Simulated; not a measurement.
System: SrMnO3, space group P6_3mc.

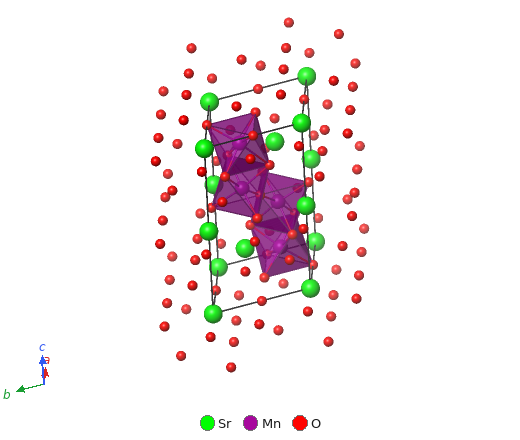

The structure (strontium green, manganese purple, oxygen red). Some periodic images of atoms are drawn too.

```
Sr Mn O
1.0
     5.45233    0.00000    0.00000
    -2.72616    4.72185    0.00000
     0.00000    0.00000    9.09318
Sr Mn O
4 4 12
Direct
  0.66667 0.33333 0.74861
  0.33333 0.66667 0.24861
  0.00000 0.00000 0.99783
  0.00000 0.00000 0.49783
  0.66667 0.33333 0.38571
  0.33333 0.66667 0.61208
  0.33333 0.66667 0.88571
  0.66667 0.33333 0.11208
  0.49998 0.99997 0.99898
  0.00003 0.50002 0.99898
  0.49998 0.50002 0.99898
  0.50002 0.00003 0.49898
  0.99997 0.49998 0.49898
  0.50002 0.49998 0.49898
  0.36219 0.18110 0.24895
  0.81890 0.18110 0.24895
  0.81890 0.63781 0.24895
  0.63781 0.81890 0.74895
  0.18110 0.81890 0.74895
  0.18110 0.36219 0.74895
```

Method: PBEsol with U = 4 eV on Mn d; plane-wave spin-polarised DFT, collinear, default PAW files, self-consistent single point. Settings: cutoff 420 eV, 6×6×4 k-mesh, Fermi-Dirac occupations, smearing width 0.1 eV, initial order ferro ++++, supercell matrix ([1, 0, 0], [0, 1, 0], [0, 0, 1]), start orbitals atoms, PAW set soft 2, starting moments on Mn, summing to 18 μB. The run is spin-polarised. Functional: PBEsol with U = 4 eV on Mn d. The cell is a computed entry of a database, at its computed volume; whether it is the phase that this substance takes at low temperature was not checked, so the results belong to this structure alone.

In doubt: warnings of the run leave room for a lower electronic state, so energies may not be the lowest and differences between runs may mislead.

Predict the site moment.

The site moments add up to 10.21 μB, near the cell's 12.00 μB; the rest lies between the atoms. Symmetry leaves 6 kinds of site among the 20 atoms, and equivalent atoms carry values of equal size. Of the site moment by atom, the largest in size is 2.64 μB, on Mn5.

Site moment by atom:

```tsv
atom	site moment (μB)
Sr1	0.01
Sr2	0.01
Sr3	0.00
Sr4	0.00
Mn5	2.64
Mn6	2.63
Mn7	2.64
Mn8	2.63
O9	0.04
O10	0.04
O11	0.04
O12	0.04
O13	0.04
O14	0.04
O15	-0.10
O16	-0.10
O17	-0.10
O18	-0.10
O19	-0.10
O20	-0.10
```

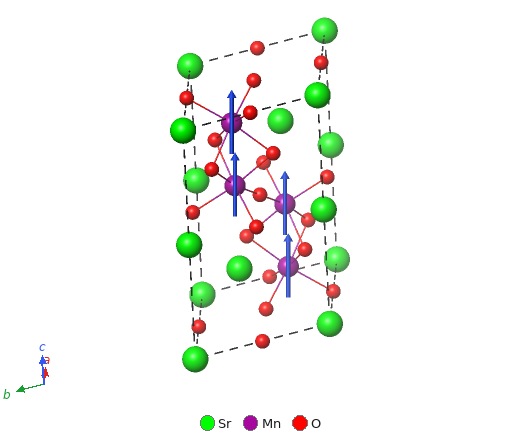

Site moment as arrows, the longest 2.64 μB. Up and down stand for the sign. Arrows give size and sign along the axis of quantisation, drawn up and down the page.

Cost of the run (SCF, PBEsol+U, spin-polarised, SrMnO3, 20 atoms, k-mesh 6×6×4, cutoff 420 eV): 3 s of wall time on 1 × NVIDIA GB200 (shared by up to 2 runs) with 32 threads of Arm Neoverse V2, shared host.

[Logs and program files are shortened in this print: banners, set-up blocks, solver, clock and traceback lines can be left out without a mark of their own.]

[Logs are printed without paths, hosts, clocks, repeated set-up lines and the standing remarks that a program may print on its own settings, such as how far it seeks lower states.]

[Hosts, paths, dates, database ids (printed as entryN), source tags and the programs' standing remarks are cut or masked in the printed files.]

[Where a cell is said to come from a database of computed structures, the database is the Materials Project.]
